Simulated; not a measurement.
## RbCl (Fm-3m): given cell or relaxed cell?

How far does the choice of cell move the gap? The case is RbCl (Fm-3m).

Calculated with an electronic-structure code; PBE, HSE06 and G0W0, plane waves, PAW.

### 1. The starting structure

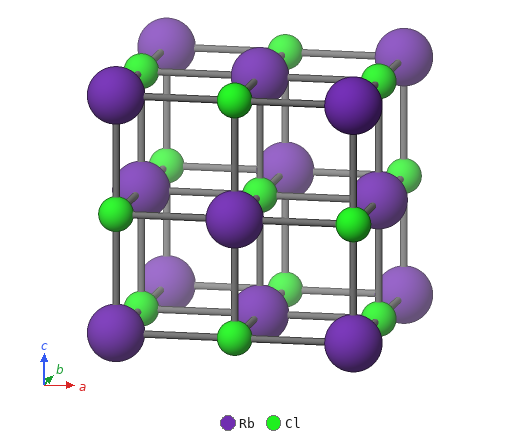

The cell as given, slightly off an axis (rubidium purple, chlorine green). This picture shows the conventional cell, with its axes. Some periodic images of atoms are drawn too.

Structure file:

```cif
data_structure
_symmetry_space_group_name_H-M 'Fm-3m'
_symmetry_Int_Tables_number 225
_cell_length_a 6.5790
_cell_length_b 6.5790
_cell_length_c 6.5790
_cell_angle_alpha 90.000
_cell_angle_beta 90.000
_cell_angle_gamma 90.000
_cell_volume 284.76
loop_
_atom_site_label
_atom_site_type_symbol
_atom_site_symmetry_multiplicity
_atom_site_Wyckoff_symbol
_atom_site_fract_x
_atom_site_fract_y
_atom_site_fract_z
_atom_site_occupancy
Rb1 Rb 4 a 0.00000 0.00000 0.00000 1
Cl1 Cl 4 b 0.50000 0.00000 0.00000 1
```

The cell and positions come from the Crystallography Open Database and are kept as given unless a step says otherwise.

### 2. PBE bands at the given cell

Levels along a band path, at the cheap level, show where the edges lie and whether the meshes to come will hold them.

This step: DFT, PBE, plane waves, PAW; PAW set soft_1.

The input, input.yaml:

```yaml
crystal:
  lattice:
    - [0.0, 3.2895, 3.2895]
    - [3.2895, 0.0, 3.2895]
    - [3.2895, 3.2895, 0.0]
  atoms:
    - { symbol: Rb, position: [0.0, 0.0, 0.0] }
    - { symbol: Cl, position: [0.5, 0.5, 0.5] }
kpoints:
  mp_grid: { grid: [6, 6, 6] }
  band_path:
    path:
      - [[0.0, 0.0, 0.0], [0.5, 0.0, 0.5], [0.625, 0.25, 0.625]]
      - [[0.375, 0.375, 0.75], [0.0, 0.0, 0.0], [0.5, 0.5, 0.5], [0.5, 0.25, 0.75], [0.5, 0.0, 0.5]]
    npoints: 10
hamiltonian:
  xc: pbe
  pseudopotentials: { kind: paw, paw: { folder: soft_1 } }
scf:
  occupations: { method: fermi_dirac, width: 0.02 }
  n_extra_bands: 4
output:
  eigenvalues: true
```

Run with:

```
$ dft run input.yaml --threads 24 --pin off --max-ram 82944MiB --backend cuda --events-out ev --progress --plain --runs-dir out --devices 1 --max-vram 78GiB
```

Numbers of over 12 decimals in the logs are rounded to 6 here.

The log of the run:

```text
scf.n_extra_bands = 4 over 8 filled bands (N_el = 16.0): the run solves 12 bands
GPUs: using 1 of 1 available (devices: 1).
Engine: dft, aarch64-unknown-linux-gnu
Pseudopotentials: kind: paw
Pseudopotential: Rb, paw, valence charge 9, recommended cutoff 420 eV (normal), soft_1/Rb.paw
Pseudopotential: Cl, paw, valence charge 7, recommended cutoff 420 eV (normal), soft_1/Cl.paw
Functional definition: PBE
  parameter kappa = 0.804
  parameter beta = 0.066725
  exchange = pbe_x(kappa = kappa, mu = beta*pi^2/3)
  correlation = pbe_c(beta = beta)
device memory: the entry about to start is reckoned to put 0.7 GiB on a device that reports 182.5 GiB free (of which the cap on the GPU budget leaves the run 78.0 GiB)
GPU FFT provider: cuFFT
GPU libraries: cuBLAS 13.8.1, cuFFT 12.4.0, cuSOLVER 12.3.2
GPU matrix products: emulated (plane waves: as basis.precision tells), large ones in fixed point in workspaces of 1.00 GiB
Crystal: 2 atoms, lattice volume = 71.190 Å³
Basis set: ecut = 420 eV, 1411 PW (Γ)
Bands: 12, of which v1, the nominal top of the filled ones, is band 8 counted from 1 (7 counted from 0)
Symmetry: 48 space group operations
Space group: Fm-3m (ITA 225), of the structure as read, at distance tolerance 4.1e-5 Å
k-points: 16 of 216
Non-local potential: Rb, projectors of the file, l = 0: 3, l = 1: 2, l = 2: 2
Non-local potential: Cl, projectors of the file, l = 0: 2, l = 1: 2, l = 2: 1
PAW form: soft (Blöchl's): semilocal exchange-correlation on the pseudo side does not see the compensation charge
PAW one-centre angular grid: Rb, 110 points (default); XC on 64 Gauss nodes
PAW one-centre angular grid: Cl, 110 points (default); XC on 64 Gauss nodes
Initial density: superposition of atomic densities (chi_scale 0.1, normalization cell, long waves kept (reshape's long-wave potential 0.00 eV rms))
Initial wavefunctions: pseudopotential atomic-orbital guess
GPU buffer pool allocated for 32768 grid points (all kernels)
GPU transforms: local potential and band sums: pruned to the plane-wave sphere, on 30×32×32
Functional: x = pbe(κ = 0.804, μ = 0.219515), c = pbe(β = 0.066725)
SCF iter   1: F=—  HF=-4351.441677 eV  |F-HF|=—  |Δ(HF+E_count)|=         —  Δρ=3.74e-2  dr2=1.79e0  ethr=3.10e-3  ⟨swp⟩=8.6  Hψ=1434  notcnv=0
preconditioner: auto → none  [insulator: Δε(μ)=3.662 eV  Ē_g=13.572 eV  σ=0.020 eV  W_gap=1.00  n_scr=14 (ndim 8)  ℏωp=16.5 eV  f_vac=0.000  D(μ)=0.00/eV (n_scr^D=0)  ε∞_Penn≈2.5]
SCF iter   2: F=—  HF=-4350.785436 eV  |F-HF|=—  |Δ(HF+E_count)|=   6.56e-1  Δρ=1.05e-2  dr2=1.33e-1  ethr=3.10e-3  ⟨swp⟩=3.5  Hψ=581  notcnv=0
SCF iter   3: F=—  HF=-4350.763305 eV  |F-HF|=—  |Δ(HF+E_count)|=   2.21e-2  Δρ=3.94e-3  dr2=1.39e-2  ethr=8.29e-4  ⟨swp⟩=2.2  Hψ=310  notcnv=0
SCF iter   4: F=—  HF=-4350.771745 eV  |F-HF|=—  |Δ(HF+E_count)|=   8.44e-3  Δρ=1.18e-3  dr2=9.53e-4  ethr=8.66e-5  ⟨swp⟩=3.2  Hψ=389  notcnv=0
SCF iter   5: F=—  HF=-4350.772963 eV  |F-HF|=—  |Δ(HF+E_count)|=   1.22e-3  Δρ=1.03e-4  dr2=8.57e-6  ethr=5.96e-6  ⟨swp⟩=2.8  Hψ=517  notcnv=0
SCF iter   6: F=—  HF=-4350.772993 eV  |F-HF|=—  |Δ(HF+E_count)|=   2.98e-5  Δρ=3.15e-5  dr2=8.25e-7  ethr=5.36e-8  ⟨swp⟩=2.0  Hψ=333  notcnv=0
SCF iter   7: F=-4350.772993 eV  HF=-4350.772993 eV  |F-HF|=7.32e-9  |Δ(HF+E_count)|=   2.18e-7  Δρ=4.34e-6  dr2=1.22e-8  ethr=6.25e-10  ⟨swp⟩=5.6  Hψ=956  notcnv=0
SCF 1 converged in 7 iterations: F = -4350.772993 eV  dr2 = 1.22e-8
[...]
device memory: the entry about to start is reckoned to put 1.0 GiB on a device that reports 182.4 GiB free (of which the cap on the GPU budget leaves the run 78.0 GiB)
NSCF: frozen V_eff on 62 k-points, pencils in batches of 32, up to order 56
SCF converged after 7 iterations
Free energy (F): -4350.772993 eV
Harris-Foulkes:  -4350.772993 eV  (|F-HF|=7.32e-9)
Internal energy: -4350.772993 eV  (E = F + TS)
E sigma→0 (E₀):  -4350.772993 eV
Fermi energy:    3.542251 eV
--- Per-component energies (eV) ---
  E_band       = -105.565451
  E_kinetic    = 335.051396
  E_local      = -806.524873  (includes V_loc(G=0)·N_el)
  E_nonlocal   = 218.773416
  E_hartree    = 218.913038
  E_xc         = -232.886895
  E_vxc        = -247.434180  (∫ρ·V_xc dr)
  E_paw        = -3281.559787  (= ΣΔE_a)
  E_vpaw       = -43.259111  (= ΣTr[D̂ρ^β])
  E_aug_tail   = 0.000092  (compensation charges beyond the density's cutoff)
  E_ewald      = -802.539380
  E_smearing   = -0.000000  (= −TS)
  E_closure    = 0.000000  (closes the sum)
  Σ components = -4350.772993   (vs F -4350.772993, Δ=0.00e0)
--- Band table (eV; the first three rows and the last of 16) ---
  k-point 0: bands = [... 4 lower, -6.9427, 1.0234, 1.0234, 1.0234, 6.0279, 9.0090, 9.0090, 9.0090]
  k-point 1: bands = [... 4 lower, -6.9359, 0.7678, 0.9343, 0.9343, 6.6488, 8.8390, 9.3524, 9.3524]
  k-point 2: bands = [... 4 lower, -6.9227, 0.3451, 0.7659, 0.7659, 7.9854, 8.8358, 10.3027, 10.3027]
  k-point 15: bands = [... 4 lower, -6.9593, 0.6652, 0.7403, 0.8465, 7.9253, 9.5805, 9.8324, 10.8615]
```

Wall time 1.6 s (1 × NVIDIA GB200 (shared by 2 runs) with 24 threads of Arm Neoverse V2, shared host); peak memory 0.98 GiB; 1.8 s of CPU time.

This step gave:

- filled bands: 8
- gap: 5.004 eV
- valence top at: Γ
- conduction bottom at: Γ
- least direct gap: 5.004 eV

The gap is direct, at Γ.

### 3. The relaxed cell

Cell and ions were relaxed with PBE; that run is not shown. It left this cell:

It takes space group Fm-3m (No. 225, cubic). Conventional cell: a = 6.693 Å, b = 6.693 Å, c = 6.693 Å, α = 90.00°, β = 90.00°, γ = 90.00°. Nearest to Rb lie 6 Cl at 3.35 Å. Cl has 6 Rb at 3.35 Å nearest. Farther neighbours and most contacts between anions are not listed.

### 4. PBE at the relaxed cell

The cell differs from the one that the last finished run ended in (a 4.652 → 4.733 Å, b 4.652 → 4.733 Å, c 4.652 → 4.733 Å).

Changes to input.yaml since step 2:

```diff
@@ -2,5 +2,5 @@
   lattice:
-    - [0.0, 3.2895, 3.2895]
-    - [3.2895, 0.0, 3.2895]
-    - [3.2895, 3.2895, 0.0]
+    - [0.0, 3.3464833635, 3.3464833635]
+    - [3.3464833635, 0.0, 3.3464833635]
+    - [3.3464833635, 3.3464833635, 0.0]
   atoms:
```

The log of the run:

```text
[...]
GPUs: using 1 of 1 available (devices: 1).
[...]
GPU FFT provider: cuFFT
GPU libraries: cuBLAS 13.8.1, cuFFT 12.4.0, cuSOLVER 12.3.2
[...]
Crystal: 2 atoms, lattice volume = 74.954 Å³
Basis set: ecut = 420 eV, 1459 PW (Γ)
Bands: 12, of which v1, the nominal top of the filled ones, is band 8 counted from 1 (7 counted from 0)
Symmetry: 48 space group operations
[...]
E sigma→0 (E₀):  -4350.783330 eV
Fermi energy:    3.131613 eV
[...]
--- Band table (eV; the first three rows and the last of 16) ---
  k-point 0: bands = [... 4 lower, -7.3994, 0.6931, 0.6931, 0.6931, 5.5358, 8.6399, 8.6399, 8.6399]
  k-point 1: bands = [... 4 lower, -7.3953, 0.4600, 0.6154, 0.6154, 6.1251, 8.4627, 8.9656, 8.9656]
  k-point 2: bands = [... 4 lower, -7.3876, 0.0728, 0.4679, 0.4679, 7.4211, 8.4124, 9.8616, 9.8616]
  k-point 15: bands = [... 4 lower, -7.4152, 0.3680, 0.4093, 0.5160, 7.5738, 9.0959, 9.2480, 10.2952]
[key lines of the parts left out:]
SCF converged after 7 iterations
Free energy (F): -4350.783330 eV
```

The job ended after 1.6 s (1 × NVIDIA GB200 (shared by 2 runs) with 24 threads; peak memory 1 GiB; 1.8 s of CPU time).

Numbers from this step:

```
gap                  : 4.843 eV
valence top at       : Γ
conduction bottom at : Γ
least direct gap     : 4.843 eV
```

The gap is direct, at Γ.

### 5. HSE06 at the relaxed cell

The screened hybrid is the usual rung above semilocal functionals: a quarter of exact exchange, cut off beyond a few ångström.

This step: DFT, HSE06, plane waves, PAW; PAW set soft_1.

input.yaml, the sections that differ from step 4:

```yaml
kpoints:
  mp_grid: { grid: [4, 4, 4] }
  band_path:
    path:
      - [0.0, 0.0, 0.0]
      - [0.5, 0.0, 0.5]
      - [0.625, 0.25, 0.625]
      - [0.375, 0.375, 0.75]
      - [0.5, 0.5, 0.5]
      - [0.5, 0.25, 0.75]
    npoints: 1
hamiltonian:
  xc: hse06
  pseudopotentials: { kind: paw, paw: { folder: soft_1 } }
scf:
  occupations: { method: fixed }
  n_extra_bands: 4
# crystal, output: as in step 4
```

The log of the run:

```text
[...]
GPUs: using 1 of 1 available (devices: 1).
[...]
davidson cushion auto → on  (no smearing: the cushion is to keep the highest requested band from converging to the state above it; pin scf.eigensolver.cushion to override)
[...]
GPU FFT provider: cuFFT
GPU libraries: cuBLAS 13.8.1, cuFFT 12.4.0, cuSOLVER 12.3.2
[...]
Crystal: 2 atoms, lattice volume = 74.954 Å³
Basis set: ecut = 420 eV, 1459 PW (Γ)
[...]
E sigma→0 (E₀):  -4354.041257 eV
Fermi energy:    -0.285128 eV
[...]
--- Band table (eV; the first three rows and the last of 8) ---
  k-point 0: bands = [... 4 lower, -8.7889, -0.2851, -0.2851, -0.2851, 5.8405, 9.0683, 9.0683, 9.0683]
  k-point 1: bands = [... 4 lower, -8.7780, -0.7250, -0.4426, -0.4426, 7.0655, 8.7684, 9.8198, 9.8198]
  k-point 2: bands = [... 4 lower, -8.7675, -1.0918, -0.5915, -0.5915, 8.5711, 8.8783, 11.2297, 11.2297]
  k-point 7: bands = [... 4 lower, -8.7777, -0.6956, -0.5300, -0.5300, 8.6368, 8.6368, 10.2763, 10.3671]
[key lines of the parts left out:]
Free energy (F): -4354.041257 eV
```

Wall time 2.9 s (1 × NVIDIA GB200 (shared by 2 runs) with 24 threads); peak memory 1.2 GiB.

Numbers from this step:

- gap: 6.126 eV
- valence top at: Γ
- conduction bottom at: Γ
- least direct gap: 6.126 eV

The gap stands +1.28 eV against PBE.

### 6. G0W0 at the relaxed cell

G0W0 replaces the xc potential by the self-energy, built once from these orbitals. Only a window of levels is corrected, while the sums run over the empty bands that the input names. This step takes PAW set soft_1 files.

This step: G0W0 on PBE, plane waves, PAW; PAW set soft_1.

The input, input.yaml:

```yaml
crystal:
  lattice:
    - [0.0, 3.3464833635, 3.3464833635]
    - [3.3464833635, 0.0, 3.3464833635]
    - [3.3464833635, 3.3464833635, 0.0]
  atoms:
    - { symbol: Rb, position: [0.0, 0.0, 0.0] }
    - { symbol: Cl, position: [0.5, 0.5, 0.5] }
kpoints:
  mp_grid: { grid: [4, 4, 4] }
hamiltonian:
  xc: pbe
  pseudopotentials: { kind: paw, paw: { folder: soft_1 } }
scf:
  occupations: { method: fixed }
gw:
  n_empty_bands: 223
  ecut_chi: 120
  qp_bands: [v2, c2]
  qp_kpoints: band_edges
  screening: { model: contour_deformation }
```

The log of the run:

```text
GPUs: using 1 of 1 available (devices: 1).
[...]
GPU FFT provider: cuFFT
GPU libraries: cuBLAS 13.8.1, cuFFT 12.4.0, cuSOLVER 12.3.2
[...]
Crystal: 2 atoms, lattice volume = 74.954 Å³
Basis set: ecut = 420 eV, 1459 PW (Γ)
Bands: 12, of which v1, the nominal top of the filled ones, is band 8 counted from 1 (7 counted from 0)
Symmetry: 48 space group operations
[...]
k-points: 8 of 64
[...]
1    10      8.3949    -3.6877    -3.0292    -7.6973  0.8629     9.3839     9.3753  root
[...]
7     7      0.4570   -20.2311     2.4772   -15.7130  0.7978    -1.6433    -1.5840  root
     7     8      0.4570   -20.2311     2.4772   -15.7130  0.7978    -1.6433    -1.5840  root
     7     9      8.2829    -3.8119    -3.0017    -7.7266  0.8613     9.2034     9.1958  root
     7    10      8.2829    -3.8119    -3.0017    -7.7266  0.8613     9.2034     9.1958  root
[key lines of the parts left out:]
SCF converged after 7 iterations
Free energy (F): -4350.783238 eV
Fermi energy:    0.693216 eV
```

Wall time 2.9 s (1 × NVIDIA GB200 (shared by 2 runs) with 24 threads); peak memory 1.2 GiB; 6.1 s of CPU time.

Numbers from this step:

- bands summed: 231
- RPA ε∞ on this mesh (eigenvalues): 2.136, 2.136, 2.136
- plane waves in the screening matrix: 229
- G0W0 gap on the mesh: 7.481 eV
- k of the valence top: 0, 0, 0
- k of the conduction bottom: 0, 0, 0
- starting gap on the mesh: 4.843 eV
- least direct G0W0 gap on the computed points: 7.481 eV

The gap on the mesh goes from 4.84 eV to 7.48 eV, a correction of +2.64 eV. Between the two edge states, bare exchange in place of the xc potential would open the gap by 7.99 eV, and correlation takes back 5.35 eV.

### 7. G0W0 at the given cell

input.yaml, the sections that differ from step 6:

```yaml
crystal:
  lattice:
    - [0.0, 3.2895, 3.2895]
    - [3.2895, 0.0, 3.2895]
    - [3.2895, 3.2895, 0.0]
  atoms:
    - { symbol: Rb, position: [0.0, 0.0, 0.0] }
    - { symbol: Cl, position: [0.5, 0.5, 0.5] }
gw:
  n_empty_bands: 212
  ecut_chi: 120
  qp_bands: [v2, c2]
  qp_kpoints: band_edges
  screening: { model: contour_deformation }
# kpoints, hamiltonian, scf: as in step 6
```

The log of the run:

```text
GPUs: using 1 of 1 available (devices: 1).
[...]
GPU FFT provider: cuFFT
GPU libraries: cuBLAS 13.8.1, cuFFT 12.4.0, cuSOLVER 12.3.2
[...]
Crystal: 2 atoms, lattice volume = 71.190 Å³
Basis set: ecut = 420 eV, 1411 PW (Γ)
Bands: 12, of which v1, the nominal top of the filled ones, is band 8 counted from 1 (7 counted from 0)
Symmetry: 48 space group operations
[...]
k-points: 8 of 64
[...]
1    10      8.7873    -3.8298    -3.1041    -7.9049  0.8623     9.7665     9.7583  root
[...]
7     7      0.7869   -20.3676     2.4892   -15.8568  0.8000    -1.2891    -1.2347  root
     7     8      0.7869   -20.3676     2.4892   -15.8568  0.8000    -1.2891    -1.2347  root
     7     9      8.6919    -3.9392    -3.0803    -7.9284  0.8608     9.6081     9.6009  root
     7    10      8.6919    -3.9392    -3.0803    -7.9284  0.8608     9.6081     9.6009  root
[key lines of the parts left out:]
SCF converged after 7 iterations
Free energy (F): -4350.772880 eV
Fermi energy:    1.023641 eV
```

It took 3.1 s on 1 × NVIDIA GB200 (shared by 2 runs) with 24 threads; peak memory 1.2 GiB.

This step gave:

- bands summed: 220
- RPA ε∞ on this mesh (eigenvalues): 2.187, 2.187, 2.187
- plane waves in the screening matrix: 181
- G0W0 gap on the mesh: 7.613 eV
- k of the valence top: 0, 0, 0
- k of the conduction bottom: 0, 0, 0
- starting gap on the mesh: 5.004 eV
- least direct G0W0 gap on the computed points: 7.613 eV

The gap on the mesh goes from 5.00 eV to 7.61 eV, a correction of +2.61 eV. Between the two edge states, bare exchange in place of the xc potential would open the gap by 8.05 eV, and correlation takes back 5.44 eV.

### 8. Together

G0W0 rows are gaps on the mesh, lowered by the amount that the mesh misses the start's edges, a rough step that assumes the same correction there.

```
   level  given cell (eV)  relaxed cell (eV)  change (eV)
     PBE             5.00               4.84        −0.16
   HSE06                -               6.13            -
G0W0@PBE             7.61               7.48        −0.13
```

### 9. What came out

```json
{"volume change": "+5.3 %", "PBE, given cell": "5.00 eV", "PBE, relaxed cell": "4.84 eV", "HSE06, relaxed cell": "6.13 eV", "G0W0@PBE, relaxed cell": "7.48 eV", "G0W0@PBE, given cell": "7.61 eV", "known limits": "not at the basis limit; no spin-orbit coupling"}
```

**Reading.** Relaxation changes the volume by +5.3 % and the gap by −0.16 eV (PBE) and −0.13 eV (G0W0@PBE). Bands and cutoff are finite, so the gap is not at the basis limit. The miss can reach some tenths of an eV and take either sign; the mesh is an error of its own. The many-body steps are scalar-relativistic: spin-orbit coupling is not in them.

[Paths, hosts, dates, memory and timing lines, banners, echoed tables and standing remarks are left out of the program output.]

[Logs are printed without paths, hosts, clocks, repeated set-up lines and the standing remarks that a program may print on its own settings, such as how far it seeks lower states.]

[Runs of the session that timed out or met a known fault of the program may be left out.]

[Cells called generated may have been cut or substituted from an entry of the Crystallography Open Database or the Materials Project.]

[Hosts, paths, dates, database ids (printed as entryN), source tags and the programs' standing remarks are cut or masked in the printed files.]
